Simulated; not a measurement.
# ZrS3: F on a S site, part 2 of 3

Aim: put F on a S site into a supercell of ZrS3 (P2_1/m host), relax it, and see where its spin, its levels and any extra charge sit.

DFT PBE, scalar-relativistic, plane waves, PAW. The steps go on from the part before.

## (4) The neutral defect

input.yaml reads:

```yaml
crystal:
  lattice:
    - [-3.990267, 3.651625, -9.120816]
    - [-6.366702, 3.651625, 9.120816]
    - [10.356969, 7.303249, 0.0]
  atoms:
    - { symbol: Zr, position: [0.7900298248, 0.4436719469, 0.2585078094] }
    - { symbol: Zr, position: [0.2917305841, 0.9417090878, 0.258710785] }
    - { symbol: Zr, position: [0.0412707379, 0.6906429428, 0.5094475622] }
    - { symbol: Zr, position: [0.5383057943, 0.1913917789, 0.5099808597] }
    - { symbol: Zr, position: [0.2914697812, 0.939730312, 0.7595470272] }
    - { symbol: Zr, position: [0.7910795261, 0.441109138, 0.758412345] }
    - { symbol: Zr, position: [0.541097061, 0.1901304038, 0.0092391909] }
    - { symbol: Zr, position: [0.0424639599, 0.6911590658, 0.0082077166] }
    - { symbol: Zr, position: [0.7189799112, 0.0614595171, 0.249835115], spin: 0.2 }
    - { symbol: Zr, position: [0.210103426, 0.5556385128, 0.2399036271] }
    - { symbol: Zr, position: [0.9535648562, 0.2959569645, 0.4836441543], spin: 0.2 }
    - { symbol: Zr, position: [0.4599103268, 0.8074548033, 0.4912616131] }
    - { symbol: Zr, position: [0.2077386742, 0.5536270304, 0.7394744633] }
    - { symbol: Zr, position: [0.709811071, 0.0572085647, 0.7408561413] }
    - { symbol: Zr, position: [0.4619647848, 0.8076742993, 0.9938145069] }
    - { symbol: Zr, position: [0.9622431664, 0.3077149126, 0.9918896691] }
    - { symbol: F, position: [0.8334596328, 0.0835471619, 0.416261925], spin: 0.2 }
    - { symbol: S, position: [0.3794800334, 0.5561994166, 0.4064593439] }
    - { symbol: S, position: [0.123405576, 0.2983202008, 0.6506786695] }
    - { symbol: S, position: [0.6329299558, 0.8069660142, 0.6539699428] }
    - { symbol: S, position: [0.3783476339, 0.5550323651, 0.906770259] }
    - { symbol: S, position: [0.8792613977, 0.0559735224, 0.9060266891] }
    - { symbol: S, position: [0.6354182908, 0.8101674766, 0.162789631] }
    - { symbol: S, position: [0.1295132781, 0.3043362593, 0.1571493397] }
    - { symbol: S, position: [0.6201445499, 0.4420170532, 0.0922091579] }
    - { symbol: S, position: [0.1240374436, 0.9424136439, 0.0922689408] }
    - { symbol: S, position: [0.8730859191, 0.6949293967, 0.3446160945] }
    - { symbol: S, position: [0.3702112038, 0.1926653337, 0.3447565531] }
    - { symbol: S, position: [0.1226617693, 0.9416976452, 0.5947698357] }
    - { symbol: S, position: [0.6202964896, 0.4426526413, 0.5946967279] }
    - { symbol: S, position: [0.3719140281, 0.1908350932, 0.8441244368] }
    - { symbol: S, position: [0.8739789262, 0.6926201428, 0.8427776885] }
    - { symbol: S, position: [0.7818338672, 0.2278267704, 0.1223817662], spin: 0.05 }
    - { symbol: S, position: [0.281620906, 0.7259697212, 0.1220928514] }
    - { symbol: S, position: [0.0294567464, 0.4757892174, 0.3704330464] }
    - { symbol: S, position: [0.5278297483, 0.9754789611, 0.3725650701] }
    - { symbol: S, position: [0.2806581028, 0.7236486683, 0.6216841315] }
    - { symbol: S, position: [0.7780777494, 0.2259979494, 0.6225848542] }
    - { symbol: S, position: [0.5315531124, 0.9743804616, 0.8723732638] }
    - { symbol: S, position: [0.0301678888, 0.4746453451, 0.8706472321] }
    - { symbol: S, position: [0.7166456722, 0.2761906074, 0.3786005187] }
    - { symbol: S, position: [0.2197597248, 0.7718679272, 0.3781853478] }
    - { symbol: S, position: [0.9693273537, 0.5178399911, 0.624279424] }
    - { symbol: S, position: [0.4694273555, 0.0226981617, 0.6291086093] }
    - { symbol: S, position: [0.2221805866, 0.7717062647, 0.8780932253] }
    - { symbol: S, position: [0.7211057942, 0.272944215, 0.8794024317] }
    - { symbol: S, position: [0.4763424609, 0.0247169985, 0.1314467182] }
    - { symbol: S, position: [0.9704778943, 0.5240817235, 0.1282069055] }
    - { symbol: S, position: [0.5196984794, 0.3417896536, 0.1929224986] }
    - { symbol: S, position: [0.0205439922, 0.8432925716, 0.192267192] }
    - { symbol: S, position: [0.7703331353, 0.5932507677, 0.4435780338] }
    - { symbol: S, position: [0.2664226404, 0.0901102928, 0.4427156004] }
    - { symbol: S, position: [0.0201873025, 0.8407287334, 0.6942217214] }
    - { symbol: S, position: [0.5189883094, 0.3423198625, 0.6950150248] }
    - { symbol: S, position: [0.2701005994, 0.0902407803, 0.9440449014] }
    - { symbol: S, position: [0.7712927067, 0.5930510004, 0.9429386073] }
    - { symbol: S, position: [0.9849856764, 0.1832649871, 0.2895835681], spin: 0.31 }
    - { symbol: S, position: [0.4811988385, 0.656740456, 0.3065770021] }
    - { symbol: S, position: [0.2268832318, 0.4023735717, 0.5539456287] }
    - { symbol: S, position: [0.7309748322, 0.9108514507, 0.5541869284] }
    - { symbol: S, position: [0.4800928507, 0.6563319367, 0.8069100187] }
    - { symbol: S, position: [0.9811869185, 0.1566791719, 0.8063316338] }
    - { symbol: S, position: [0.7331448444, 0.9090488292, 0.060597286] }
    - { symbol: S, position: [0.2316871795, 0.4102908432, 0.0544617792] }
magnetization:
  spin_polarized: true
basis:
  ecutwfc: 420
  fft_grid_basis: typed
kpoints:
  mp_grid: { grid: [1, 1, 1] }
hamiltonian:
  xc: pbe
  pseudopotentials: { kind: paw }
scf:
  occupations: { method: gaussian, width: 0.05 }
output:
  forces: true
  stress: false
  eigenvalues: true
  bader: true
  write_density: true
  volumetric_format: npy
  populations: true
```

Command:

```
$ dft run input.yaml --threads 8 --pin off --max-ram 16384MiB --backend cpu --events-out ev --progress --plain --runs-dir out
```

Standard output, cut to the lines that bear on the results:

```text
Warning: RAYON_NUM_THREADS=8 ignored (pool sized by the plan → 8); use --threads N
[...]
Pseudopotentials: kind: paw
Pseudopotential: Zr, paw, valence charge 12, recommended cutoff 420 eV (normal), Zr.paw
Pseudopotential: F, paw, valence charge 7, recommended cutoff 420 eV (normal), F.paw
Pseudopotential: S, paw, valence charge 6, recommended cutoff 420 eV (normal), S.paw
Functional definition: PBE
[...]
Crystal: 64 atoms, lattice volume = 1379.788 Å³
[...]
    53      S     -0.4715     0.0004     0.0005
    54      S     -0.4692     0.0004     0.0035
    55      S     -0.4711     0.0004     0.0011
    56      S     -0.6512     0.0004     0.4202
    57      S     -0.4710     0.0004     0.0046
    58      S     -0.4694     0.0003     0.0033
    59      S     -0.4367     0.0003     0.0005
    60      S     -0.4776     0.0004     0.0108
    61      S     -0.4701     0.0004     0.0054
    62      S     -0.4685     0.0003     0.0026
    63      S     -0.5447     0.0007     0.0440
  estimated error of the sums over rays = 7.6e-4 e
```

Wall time 2.9 min (8 threads of Arm Neoverse N1, shared host); peak memory 2.6 GiB.

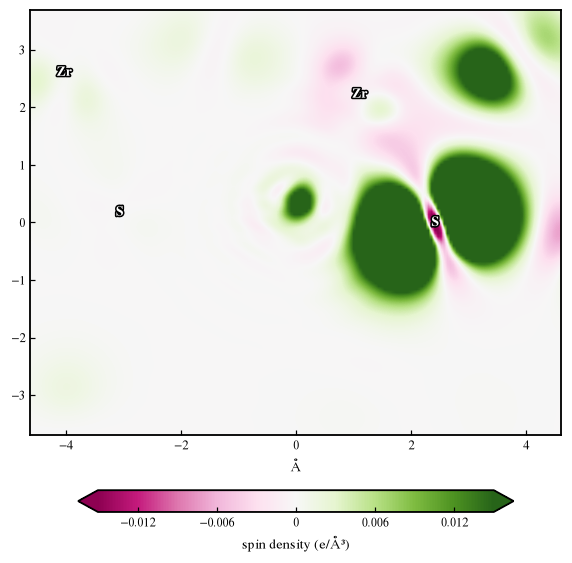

Spin density (up less down): a map on a plane through the defect site (centre) and two of its neighbours.

How large is the moment, and where does it sit?

- The supercell carries 1.0 μB.
- The unpaired spin is partly localised: about 45 % lies on the atoms within 3.2 Å of the site, which are 10 % of all atoms; the largest shares are on one S atom 2.4 Å from the site (40 %) and two S atoms 4.7 Å from the site (15 % together).

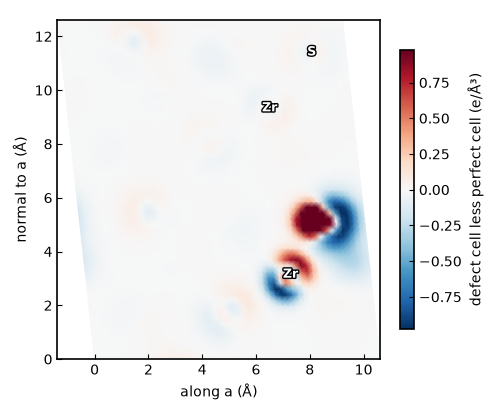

Density of the defect cell less that of the perfect one in a lattice plane of the grid's cell (edges 10.60 and 12.67 Å, at 0.056 of the third edge), which holds Zr and S; moved atoms show as pairs of gain and loss.

## (5) Energy-resolved densities of the defect cell

input.yaml reads:

```yaml
crystal:
  lattice:
    - [-3.990267, 3.651625, -9.120816]
    - [-6.366702, 3.651625, 9.120816]
    - [10.356969, 7.303249, 0.0]
  atoms:
    - { symbol: Zr, position: [0.7900298248, 0.4436719469, 0.2585078094] }
    - { symbol: Zr, position: [0.2917305841, 0.9417090878, 0.258710785] }
    - { symbol: Zr, position: [0.0412707379, 0.6906429428, 0.5094475622] }
    - { symbol: Zr, position: [0.5383057943, 0.1913917789, 0.5099808597] }
    - { symbol: Zr, position: [0.2914697812, 0.939730312, 0.7595470272] }
    - { symbol: Zr, position: [0.7910795261, 0.441109138, 0.758412345] }
    - { symbol: Zr, position: [0.541097061, 0.1901304038, 0.0092391909] }
    - { symbol: Zr, position: [0.0424639599, 0.6911590658, 0.0082077166] }
    - { symbol: Zr, position: [0.7189799112, 0.0614595171, 0.249835115] }
    - { symbol: Zr, position: [0.210103426, 0.5556385128, 0.2399036271] }
    - { symbol: Zr, position: [0.9535648562, 0.2959569645, 0.4836441543] }
    - { symbol: Zr, position: [0.4599103268, 0.8074548033, 0.4912616131] }
    - { symbol: Zr, position: [0.2077386742, 0.5536270304, 0.7394744633] }
    - { symbol: Zr, position: [0.709811071, 0.0572085647, 0.7408561413] }
    - { symbol: Zr, position: [0.4619647848, 0.8076742993, 0.9938145069] }
    - { symbol: Zr, position: [0.9622431664, 0.3077149126, 0.9918896691] }
    - { symbol: F, position: [0.8334596328, 0.0835471619, 0.416261925], spin: 0.03 }
    - { symbol: S, position: [0.3794800334, 0.5561994166, 0.4064593439] }
    - { symbol: S, position: [0.123405576, 0.2983202008, 0.6506786695] }
    - { symbol: S, position: [0.6329299558, 0.8069660142, 0.6539699428] }
    - { symbol: S, position: [0.3783476339, 0.5550323651, 0.906770259], spin: 0.01 }
    - { symbol: S, position: [0.8792613977, 0.0559735224, 0.9060266891] }
    - { symbol: S, position: [0.6354182908, 0.8101674766, 0.162789631] }
    - { symbol: S, position: [0.1295132781, 0.3043362593, 0.1571493397] }
    - { symbol: S, position: [0.6201445499, 0.4420170532, 0.0922091579] }
    - { symbol: S, position: [0.1240374436, 0.9424136439, 0.0922689408] }
    - { symbol: S, position: [0.8730859191, 0.6949293967, 0.3446160945] }
    - { symbol: S, position: [0.3702112038, 0.1926653337, 0.3447565531] }
    - { symbol: S, position: [0.1226617693, 0.9416976452, 0.5947698357] }
    - { symbol: S, position: [0.6202964896, 0.4426526413, 0.5946967279] }
    - { symbol: S, position: [0.3719140281, 0.1908350932, 0.8441244368] }
    - { symbol: S, position: [0.8739789262, 0.6926201428, 0.8427776885] }
    - { symbol: S, position: [0.7818338672, 0.2278267704, 0.1223817662], spin: 0.05 }
    - { symbol: S, position: [0.281620906, 0.7259697212, 0.1220928514] }
    - { symbol: S, position: [0.0294567464, 0.4757892174, 0.3704330464], spin: 0.05 }
    - { symbol: S, position: [0.5278297483, 0.9754789611, 0.3725650701], spin: 0.01 }
    - { symbol: S, position: [0.2806581028, 0.7236486683, 0.6216841315], spin: 0.01 }
    - { symbol: S, position: [0.7780777494, 0.2259979494, 0.6225848542], spin: 0.02 }
    - { symbol: S, position: [0.5315531124, 0.9743804616, 0.8723732638], spin: 0.01 }
    - { symbol: S, position: [0.0301678888, 0.4746453451, 0.8706472321], spin: 0.01 }
    - { symbol: S, position: [0.7166456722, 0.2761906074, 0.3786005187], spin: 0.02 }
    - { symbol: S, position: [0.2197597248, 0.7718679272, 0.3781853478], spin: 0.02 }
    - { symbol: S, position: [0.9693273537, 0.5178399911, 0.624279424], spin: 0.01 }
    - { symbol: S, position: [0.4694273555, 0.0226981617, 0.6291086093], spin: 0.01 }
    - { symbol: S, position: [0.2221805866, 0.7717062647, 0.8780932253] }
    - { symbol: S, position: [0.7211057942, 0.272944215, 0.8794024317], spin: 0.02 }
    - { symbol: S, position: [0.4763424609, 0.0247169985, 0.1314467182], spin: 0.01 }
    - { symbol: S, position: [0.9704778943, 0.5240817235, 0.1282069055], spin: 0.01 }
    - { symbol: S, position: [0.5196984794, 0.3417896536, 0.1929224986], spin: 0.01 }
    - { symbol: S, position: [0.0205439922, 0.8432925716, 0.192267192] }
    - { symbol: S, position: [0.7703331353, 0.5932507677, 0.4435780338] }
    - { symbol: S, position: [0.2664226404, 0.0901102928, 0.4427156004] }
    - { symbol: S, position: [0.0201873025, 0.8407287334, 0.6942217214] }
    - { symbol: S, position: [0.5189883094, 0.3423198625, 0.6950150248] }
    - { symbol: S, position: [0.2701005994, 0.0902407803, 0.9440449014] }
    - { symbol: S, position: [0.7712927067, 0.5930510004, 0.9429386073] }
    - { symbol: S, position: [0.9849856764, 0.1832649871, 0.2895835681], spin: 0.31 }
    - { symbol: S, position: [0.4811988385, 0.656740456, 0.3065770021] }
    - { symbol: S, position: [0.2268832318, 0.4023735717, 0.5539456287] }
    - { symbol: S, position: [0.7309748322, 0.9108514507, 0.5541869284] }
    - { symbol: S, position: [0.4800928507, 0.6563319367, 0.8069100187], spin: 0.01 }
    - { symbol: S, position: [0.9811869185, 0.1566791719, 0.8063316338] }
    - { symbol: S, position: [0.7331448444, 0.9090488292, 0.060597286] }
    - { symbol: S, position: [0.2316871795, 0.4102908432, 0.0544617792], spin: 0.03 }
magnetization:
  spin_polarized: true
basis:
  ecutwfc: 420
  fft_grid_basis: typed
kpoints:
  mp_grid: { grid: [1, 1, 1] }
hamiltonian:
  xc: pbe
  pseudopotentials: { kind: paw }
scf:
  occupations: { method: gaussian, width: 0.05 }
  n_extra_bands: 23
output:
  forces: true
  stress: false
  eigenvalues: true
  bader: false
  write_density: false
  volumetric_format: npy
  populations: true
  band_densities:
    - { e_range: [-0.68, -0.07] }
    - { e_range: [0.06, 0.67] }
    - { e_range: [1.21, 1.27] }
    - { e_range: [1.47, 1.89] }
    - { e_range: [2.19, 2.27] }
  dos:
    e_range: [-30, 8]
    de: 0.02
    method: { smearing: { sigma: 0.03, scheme: gaussian } }
    projected: { site_lists: { F: [F], S: [S], Zr: [Zr] } }
checkpoint:
  read: start.run
  write: ck
  compress: false
  write_wavefunctions: false
  write_every: 100000
```

Command:

```
$ dft run input.yaml --threads 8 --pin off --max-ram 16384MiB --backend cpu --events-out ev --progress --plain --runs-dir out
```

Standard output, cut to the lines that bear on the results:

```text
Warning: the band count 264 (scf.n_extra_bands) hosts the net moment |M| = 0.6600 μB (N_el = 481) but caps the reachable moment at 2·n_bands − N_el = 47.0000 μB, below the 305 bands that the automatic rule leaves for it — a moment growing past the seed, or the majority channel's smearing [...]
Warning: checkpoint.read: spin seed differs: saved 66387ca8d7c1…, current d84db0660603…; the loaded state replaces the seed-built initial guess (but the starting_ns of a DFT+U solve that opens without the state's occupation matrices), so the run may converge into the producing seed's [...]
Warning: RAYON_NUM_THREADS=8 ignored (pool sized by the plan → 8); use --threads N
[...]
    57      S      6.0744     0.0044
    58      S      6.0743     0.0030
    59      S      6.0427    -0.0001
    60      S      6.0846     0.0108
    61      S      6.0737     0.0055
    62      S      6.0723     0.0024
    63      S      6.1233     0.0467
  spilling = 0.006928 (of n_electrons = 481.000000)
--- Band densities, each state counted as filled ---
  window                                       electrons  max residual (eV)  cut levels
  e_range: [-0.68, -0.07]          14.000000 + 14.000000             4.6e-6           0
  e_range: [0.06, 0.67]              0.000000 + 1.000000             3.9e-6           0
  e_range: [1.21, 1.27]              1.000000 + 1.000000             1.7e-6           0
  e_range: [1.47, 1.89]              6.000000 + 6.000000             7.3e-7           0
  e_range: [2.19, 2.27]              1.000000 + 1.000000             1.1e-6           0
```

It took 44 s on 8 threads of Arm Neoverse N1, shared host; peak memory 3.6 GiB.

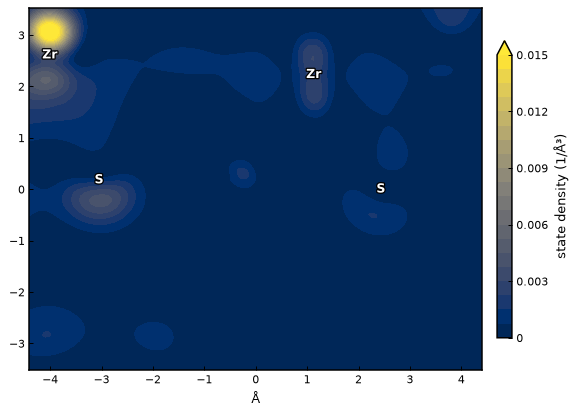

Density of the Kohn–Sham states between +1.21 and +1.27 eV from the Fermi level, scaled to one electron: a map on a plane through the defect site (centre) and two of its neighbours.

Describe this state.

- The state is spread through the supercell, as for a shallow or band-like state: under 10 % lies on the atoms within 3.2 Å of the site, which are 10 % of all atoms.
- Its character is Zr 4d (75 %), S 3p (15 %) and Zr 5s (10 %).
- The window holds 2 spin-orbitals, empty.
- The perfect supercell's gap is 1.2 eV at this level.

[end of part 2 of 3]
